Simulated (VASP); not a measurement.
## Band-structure run of CoCl2 (part 1 of 2)

System: CoCl2 (slab, 3 atoms in the cell).
Method: Kohn-Sham DFT of a periodic cell, LDA, VASP PAW LDA potentials, recommended, spin-polarised (VASP 6.6.1).

The structure derives from an entry of the Crystallography Open Database.

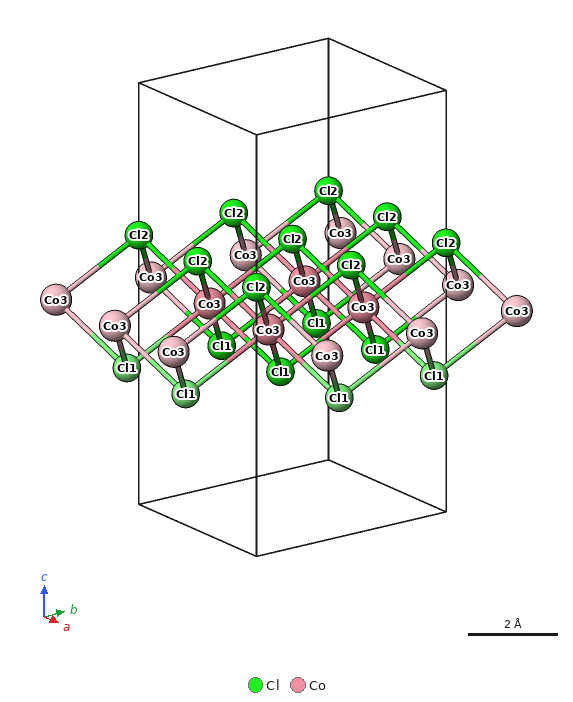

Fig. 1: The structure (ball-and-stick view of the 2 × 2 repeat of the cell, with the vacuum cut short, seen slightly off an axis; neighbours outside the cell are drawn fainter; atoms are numbered from 1 in the order of the input). Near neighbours in the crystal (not all of them lie inside the picture): Cl has 3 Co at 2.42 Å; Co has 6 Cl at 2.42 Å.

INCAR
```
SYSTEM = CoCl2
ALGO     = Normal         ! electronic algorithm
AMIX     = 0.2          
AMIX_MAG = 0.8          
BMIX     = 1E-4         
BMIX_MAG = 1E-4         
DIPOL    = 0.5 0.5 0.500
EDIFF    = 1E-6           ! SCF threshold, eV
ENCUT    = 520            ! plane-wave cutoff, eV
IDIPOL   = 3            
ISIF     = 2              ! what is computed and relaxed
ISMEAR   = 0              ! smearing method
ISPIN    = 2              ! spin polarisation
LASPH    = .TRUE.         ! aspherical terms in the spheres
LCHARG   = .FALSE.        ! write CHGCAR
LDIPOL   = .TRUE.       
LMAXMIX  = 4              ! l up to which the mixer works
LORBIT   = 11             ! projections on sites
LREAL    = .FALSE.        ! projectors in reciprocal space
LVACPOTAV= .TRUE.       
LVHAR    = .TRUE.       
LWAVE    = .FALSE.        ! write WAVECAR
MAGMOM   = 0 0 3          ! initial moments
NBANDS   = 22             ! bands
NELM     = 150            ! most SCF steps
PREC     = Accurate       ! precision mode
SIGMA    = 0.03           ! smearing width, eV
```

KPOINTS
```
k-points
0
G
  12 12 1
  0 0 0
```

KPOINTS_OPT
```
explicit points
67
Reciprocal
 0.0000000000  0.0000000000  0.0000000000 1
 0.0357142900  0.0000000000  0.0000000000 1
 0.0714285700  0.0000000000  0.0000000000 1
 0.1071428600  0.0000000000  0.0000000000 1
 0.1428571400  0.0000000000  0.0000000000 1
 0.1785714300  0.0000000000  0.0000000000 1
 0.2142857100  0.0000000000  0.0000000000 1
 0.2500000000  0.0000000000  0.0000000000 1
 0.2857142900  0.0000000000  0.0000000000 1
 0.3214285700  0.0000000000  0.0000000000 1
 0.3571428600  0.0000000000  0.0000000000 1
 0.3928571400  0.0000000000  0.0000000000 1
 0.4285714300  0.0000000000  0.0000000000 1
 0.4642857100  0.0000000000  0.0000000000 1
 0.5000000000  0.0000000000  0.0000000000 1
 0.4791666700  0.0416666700  0.0000000000 1
 0.4583333300  0.0833333300  0.0000000000 1
 0.4375000000  0.1250000000  0.0000000000 1
 0.4166666700  0.1666666700  0.0000000000 1
 0.3958333300  0.2083333300  0.0000000000 1
 0.3750000000  0.2500000000  0.0000000000 1
 0.3541666700  0.2916666700  0.0000000000 1
 0.3333333300  0.3333333300  0.0000000000 1
 0.3137254900  0.3137254900  0.0000000000 1
 0.2941176500  0.2941176500  0.0000000000 1
 0.2745098000  0.2745098000  0.0000000000 1
 0.2549019600  0.2549019600  0.0000000000 1
 0.2352941200  0.2352941200  0.0000000000 1
 0.2156862700  0.2156862700  0.0000000000 1
 0.1960784300  0.1960784300  0.0000000000 1
 0.1764705900  0.1764705900  0.0000000000 1
 0.1568627500  0.1568627500  0.0000000000 1
 0.1372549000  0.1372549000  0.0000000000 1
 0.1176470600  0.1176470600  0.0000000000 1
 0.0980392200  0.0980392200  0.0000000000 1
 0.0784313700  0.0784313700  0.0000000000 1
 0.0588235300  0.0588235300  0.0000000000 1
 0.0392156900  0.0392156900  0.0000000000 1
 0.0196078400  0.0196078400  0.0000000000 1
 0.0000000000  0.0000000000  0.0000000000 1
 0.0000000000  0.0000000000  0.0000000000 1
 0.0067857300 -0.0033928700  0.0000000000 1
-0.0067857300  0.0033928700  0.0000000000 1
 0.0197917100 -0.0098958600  0.0000000000 1
-0.0197917100  0.0098958600  0.0000000000 1
-0.0000000000  0.0058766100  0.0000000000 1
 0.0000000000 -0.0058766100  0.0000000000 1
-0.0000000000  0.0171401300  0.0000000000 1
 0.0000000000 -0.0171401300  0.0000000000 1
 0.5000000000  0.0000000000  0.0000000000 1
 0.5067857300 -0.0033928700  0.0000000000 1
 0.4932142700  0.0033928700  0.0000000000 1
 0.5197917100 -0.0098958600  0.0000000000 1
 0.4802082900  0.0098958600  0.0000000000 1
 0.5000000000  0.0058766100  0.0000000000 1
 0.5000000000 -0.0058766100  0.0000000000 1
 0.5000000000  0.0171401300  0.0000000000 1
 0.5000000000 -0.0171401300  0.0000000000 1
 0.3333333300  0.3333333300  0.0000000000 1
 0.3401190600  0.3299404600  0.0000000000 1
 0.3265476000  0.3367262000  0.0000000000 1
 0.3531250400  0.3234374700  0.0000000000 1
 0.3135416200  0.3432291900  0.0000000000 1
 0.3333333300  0.3392099400  0.0000000000 1
 0.3333333300  0.3274567200  0.0000000000 1
 0.3333333300  0.3504734600  0.0000000000 1
 0.3333333300  0.3161932000  0.0000000000 1
```

POSCAR
```
CoCl2                                   
1.0
    3.4986622198      0.0000000000      0.0000000000
   -1.7493311098      3.0299303619      0.0000000000
    0.0000000000      0.0000000000     20.6918022700
  Cl              Co            
     2     1
Direct
     0.3333333300000021    0.6666666699999979    0.4353143152779858
     0.0000000000000000    0.0000000000000000    0.5646856847220142
     0.6666666699999979    0.3333333300000021    0.5000000000000000
```

Launched with:
```bash
cat potpaw_LDA.64/Cl/POTCAR potpaw_LDA.64/Co/POTCAR > POTCAR
mpirun -np 1 vasp_std > vasp.out
```

OSZICAR
```
N       E                     dE             d eps       ncg     rms          rms(c)
DAV:   1     0.181007497972E+03    0.18101E+03   -0.79419E+03  1672   0.782E+02
DAV:   2     0.148390790150E+02   -0.16617E+03   -0.15262E+03  1996   0.189E+02
DAV:   3    -0.144666408599E+02   -0.29306E+02   -0.28764E+02  2248   0.828E+01
DAV:   4    -0.152990755242E+02   -0.83243E+00   -0.83040E+00  2128   0.184E+01
DAV:   5    -0.153199502287E+02   -0.20875E-01   -0.20865E-01  2366   0.285E+00    0.128E+01
DAV:   6    -0.139032453534E+02    0.14167E+01   -0.50988E+00  2248   0.316E+01    0.116E+01
DAV:   7    -0.139395417057E+02   -0.36296E-01   -0.49845E-01  1926   0.377E+00    0.910E+00
DAV:   8    -0.138905375923E+02    0.49004E-01   -0.14147E-01  2446   0.446E+00    0.496E+00
DAV:   9    -0.138766938926E+02    0.13844E-01   -0.14230E-01  2476   0.435E+00    0.172E+00
DAV:  10    -0.138983783636E+02   -0.21684E-01   -0.87501E-02  2230   0.249E+00    0.186E+00
DAV:  11    -0.138975633018E+02    0.81506E-03   -0.20621E-03  2228   0.425E-01    0.195E+00
DAV:  12    -0.138767076060E+02    0.20856E-01   -0.89569E-02  2228   0.258E+00    0.538E-01
DAV:  13    -0.138768876307E+02   -0.18002E-03   -0.89491E-03  2532   0.118E+00    0.227E-01
DAV:  14    -0.138770454583E+02   -0.15783E-03   -0.12592E-03  2414   0.247E-01    0.133E-01
DAV:  15    -0.138770803818E+02   -0.34923E-04   -0.25071E-04  2372   0.103E-01    0.600E-02
DAV:  16    -0.138770872418E+02   -0.68601E-05   -0.47109E-05  2158   0.912E-02    0.213E-02
DAV:  17    -0.138770864218E+02    0.81996E-06   -0.10959E-05  2286   0.398E-02    0.138E-02
DAV:  18    -0.138770861769E+02    0.24497E-06   -0.62149E-06  2180   0.238E-02
   1 F= -.13877086E+02 E0= -.13874734E+02  d E =-.470483E-02  mag=     3.0000
       N       E                     dE             ncg
DAV:   1    -0.382134921032E+03   -0.86334E+04     1672
DAV:   2    -0.326916545307E+04   -0.28870E+04     2204
DAV:   3    -0.370609898891E+04   -0.43693E+03     2112
DAV:   4    -0.371829271286E+04   -0.12194E+02     2152
DAV:   5    -0.371859458235E+04   -0.30187E+00     2370
DAV:   6    -0.371860332858E+04   -0.87462E-02     2242
DAV:   7    -0.371860374729E+04   -0.41871E-03     2554
DAV:   8    -0.371860375029E+04   -0.30029E-05     1934
DAV:   9    -0.371860375037E+04   -0.85124E-07     1460
       N       E                     dE             ncg
DAV:   1    -0.351762014892E+03   -0.10214E+05     1672
DAV:   2    -0.329608433324E+04   -0.29443E+04     2122
DAV:   3    -0.372465395301E+04   -0.42857E+03     2182
DAV:   4    -0.373651367401E+04   -0.11860E+02     2240
DAV:   5    -0.373678860706E+04   -0.27493E+00     2398
DAV:   6    -0.373679575018E+04   -0.71431E-02     2308
DAV:   7    -0.373679611575E+04   -0.36557E-03     2570
DAV:   8    -0.373679611705E+04   -0.12962E-05     2064
DAV:   9    -0.373679611712E+04   -0.68759E-07     1544
       N       E                     dE             ncg
DAV:   1    -0.399766246249E+03   -0.66974E+04     1672
DAV:   2    -0.324052534630E+04   -0.28408E+04     2162
DAV:   3    -0.367994602424E+04   -0.43942E+03     2104
DAV:   4    -0.369123861523E+04   -0.11293E+02     2114
DAV:   5    -0.369155254269E+04   -0.31393E+00     2430
DAV:   6    -0.369155815618E+04   -0.56135E-02     2156
DAV:   7    -0.369155846731E+04   -0.31114E-03     2538
DAV:   8    -0.369155846856E+04   -0.12466E-05     1764
DAV:   9    -0.369155846864E+04   -0.82031E-07     1418
       N       E                     dE             ncg
DAV:   1     0.594500901127E+04   -0.84833E+04      880
DAV:   2     0.430463746551E+04   -0.16404E+04     1076
DAV:   3     0.408699565008E+04   -0.21764E+03     1250
DAV:   4     0.408168842809E+04   -0.53072E+01     1224
DAV:   5     0.408157547843E+04   -0.11295E+00     1300
DAV:   6     0.408157248192E+04   -0.29965E-02     1256
DAV:   7     0.408157228605E+04   -0.19588E-03     1416
DAV:   8     0.408157228554E+04   -0.51076E-06     1128
```

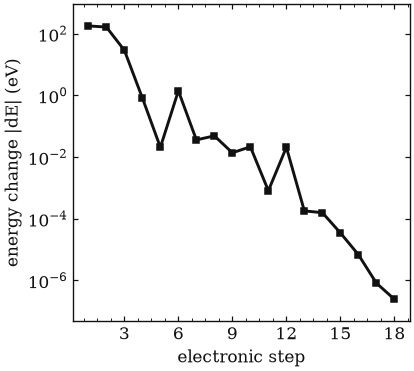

Fig. 2: Convergence of the self-consistent field: energy change |dE| against the electronic step. It takes 18 electronic steps. The density is held fixed in the first few steps, and dE rises again when its update begins.

Parts of OUTCAR
```
SYSTEM = CoCl2
   AMIX = 0.2
   AMIX_MAG = 0.8
   EDIFF = 1E-6
   ENCUT = 520
   ISIF = 2
   ISMEAR = 0
   ISPIN = 2
   LASPH = .TRUE.
   LORBIT = 11
   LREAL = .FALSE.
   NELM = 150
   PREC = Accurate

 ion  position               nearest neighbor table
   1  0.333  0.667  0.435-   3 2.42   3 2.42   3 2.42
   2  0.000  0.000  0.565-   3 2.42   3 2.42   3 2.42
   3  0.667  0.333  0.500-   2 2.42   1 2.42   1 2.42   2 2.42   2 2.42   1 2.42

  LATTYP: Found a hexagonal cell.
 ALAT       =     3.4986622198
 C/A-ratio  =     5.9142040500

  Lattice vectors:

 A1 = (   3.4986622198,   0.0000000000,   0.0000000000)
 A2 = (  -1.7493311098,   3.0299303619,   0.0000000000)
 A3 = (   0.0000000000,   0.0000000000,  20.6918022700)

Analysis of symmetry for initial positions (statically):
=====================================================================
 Subroutine PRICEL returns:
 Original cell was already a primitive cell.

 Routine SETGRP: Setting up the symmetry group for a
 hexagonal supercell.

 Subroutine GETGRP returns: Found 12 space group operations
 (whereof  6 operations were pure point group operations)
 out of a pool of 24 trial point group operations.

The static configuration has the point symmetry C_3v.
 The point group associated with its full space group is D_3d.

Analysis of symmetry for dynamics (positions and initial velocities):
=====================================================================
 Subroutine PRICEL returns:
 Original cell was already a primitive cell.

 Routine SETGRP: Setting up the symmetry group for a
 hexagonal supercell.

 Subroutine GETGRP returns: Found 12 space group operations
 (whereof  6 operations were pure point group operations)
 out of a pool of 24 trial point group operations.

The dynamic configuration has the point symmetry C_3v.
 The point group associated with its full space group is D_3d.

Analysis of structural, dynamic, and magnetic symmetry:
=====================================================================
 Subroutine PRICEL returns:
 Original cell was already a primitive cell.

 Routine SETGRP: Setting up the symmetry group for a
 hexagonal supercell.

 Subroutine GETGRP returns: Found 12 space group operations
 (whereof  6 operations were pure point group operations)
 out of a pool of 24 trial point group operations.

The overall configuration has the point symmetry C_3v.
 The point group associated with its full space group is D_3d.

 Subroutine INISYM returns: Found 12 space group operations
 (whereof  6 operations are pure point group operations),
 and found     1 'primitive' translations

----------------------------------------------------------------------------------------

                                     Primitive cell

  volume of cell :     219.3476

  direct lattice vectors                    reciprocal lattice vectors
     3.498662220  0.000000000  0.000000000     0.285823534  0.165020294  0.000000000
    -1.749331110  3.029930362  0.000000000     0.000000000  0.330040589  0.000000000
     0.000000000  0.000000000 20.691802270     0.000000000  0.000000000  0.048328318

  length of vectors
     3.498662220  3.498662220 20.691802270     0.330040589  0.330040589  0.048328318

  position of ions in fractional coordinates (direct lattice)
     0.333333330  0.666666670  0.435314315
     0.000000000  0.000000000  0.564685685
     0.666666670  0.333333330  0.500000000

  ion indices of the primitive-cell ions
   primitive index   ion index
                 1           1
                 2           2
                 3           3

----------------------------------------------------------------------------------------

 KPOINTS: k-points

Automatic generation of k-mesh.
 Grid dimensions read from file:
 generate k-points for:   12   12    1

 Generating k-lattice:

  Cartesian coordinates                     Fractional coordinates (reciprocal lattice)
     0.023818628  0.013751691  0.000000000     0.083333333 -0.000000000  0.000000000
     0.000000000  0.027503382  0.000000000     0.000000000  0.083333333  0.000000000
     0.000000000  0.000000000  0.048328318     0.000000000  0.000000000  1.000000000

  Length of vectors
     0.027503382  0.027503382  0.048328318

  Shift w.r.t. Gamma in fractional coordinates (k-lattice)
     0.000000000  0.000000000  0.000000000

 Subroutine IBZKPT returns following result:
 ===========================================

 Found     19 irreducible k-points:

 Following reciprocal coordinates:
            Coordinates               Weight
  0.000000  0.000000  0.000000      1.000000
  0.083333  0.000000  0.000000      6.000000
  0.166667  0.000000  0.000000      6.000000
  0.250000 -0.000000  0.000000      6.000000
  0.333333  0.000000  0.000000      6.000000
  0.416667  0.000000  0.000000      6.000000
  0.500000 -0.000000  0.000000      3.000000
  0.083333  0.083333  0.000000      6.000000
  0.166667  0.083333  0.000000     12.000000
  0.250000  0.083333  0.000000     12.000000
  0.333333  0.083333  0.000000     12.000000
  0.416667  0.083333  0.000000     12.000000
  0.166667  0.166667  0.000000      6.000000
  0.250000  0.166667  0.000000     12.000000
  0.333333  0.166667  0.000000     12.000000
  0.416667  0.166667  0.000000      6.000000
  0.250000  0.250000  0.000000      6.000000
  0.333333  0.250000  0.000000     12.000000
  0.333333  0.333333  0.000000      2.000000
   k-points           NKPTS =     19   k-points in BZ     NKDIM =     19   number of bands    NBANDS=     22
   number of dos      NEDOS =    301   number of ions     NIONS =      3
   total plane-waves  NPLWV = 125440
   dimension x,y,z NGX =    28 NGY =   28 NGZ =  160
   dimension x,y,z NGXF=    56 NGYF=   56 NGZF=  320
   ions per type =               2   1
   NGX,Y,Z   is equivalent  to a cutoff of  13.30, 13.30, 12.86 a.u.
   NGXF,Y,Z  is equivalent  to a cutoff of  26.61, 26.61, 25.71 a.u.
 SYSTEM =  CoCl2
   PREC   = accura    normal or accurate (medium, high low for compatibility)
   ISTART =      0    job   : 0-new  1-cont  2-samecut
   ICHARG =      2    charge: 1-file 2-atom 10-const
   ISPIN  =      2    spin polarized calculation?
   LNONCOLLINEAR =      F non collinear calculations
   LSORBIT =      F    spin-orbit coupling
   LASPH  =      T    aspherical Exc in radial PAW
   ENCUT  =  520.0 eV  38.22 Ry    6.18 a.u.   6.51  6.51 38.47*2*pi/ulx,y,z
   NELM   =    150;   NELMIN=  2; NELMDL= -5     # of ELM steps
   EDIFF  = 0.1E-05   stopping-criterion for ELM
   LREAL  =      F    real-space projection
   EDIFFG = 0.1E-04   stopping-criterion for IOM
   NSW    =      0    number of steps for IOM
   IBRION =     -1    ionic relax: 0-MD 1-quasi-New 2-CG
   NFREE  =      0    steps in history (QN), initial steepest desc. (CG)
   ISIF   =      2    stress and relaxation
   ISYM   =      2    0-nonsym 1-usesym 2-fastsym
   POTIM  = 0.5000    time-step for ionic-motion
   TEBEG  =    0.0;   TEEND  =   0.0 temperature during run
   PSTRESS=    0.0 pullay stress
   NELECT =      23.0000    total number of electrons
   NUPDOWN=      -1.0000    fix difference up-down
   EMIN   =  10.00;   EMAX   =-10.00  energy-range for DOS
   EFERMI =   0.00;   METHOD = LEGACY
   ISMEAR =     0;   SIGMA  =   0.03  broadening in eV -4-tet -1-fermi 0-gaus
   EFERMI_NEDOS =   21; number of points for ismear=-14 and -15
   IALGO  =     38    algorithm
   IMIX   =      4    mixing-type and parameters
     AMIX     =   0.20;   BMIX     =  0.00
     AMIX_MAG =   0.80;   BMIX_MAG =  0.00
  volume/ion in A,a.u.               =      73.12       493.41
  Fermi-wavevector in a.u.,A,eV,Ry     =   0.771981  1.458832  8.108449  0.595954
  Thomas-Fermi vector in A             =   1.873515
   LORBIT       =     11    0 simple, 1 ext, 2 COOP (PROOUT), +10 PAW based schemes
   GGA     = CA    functional components
   LHFCALC =     F    Hartree Fock is set to
   AEXX    =    0.0000 exact exchange contribution
   IVDW    =     0    specifies the selected vdW correction
```

Cost: the LDA band structure behind this (3 atoms in its input) took 5.1 min on one MPI rank of Intel Xeon 6975P-C (Granite Rapids). The host was shared, so the time is rough.
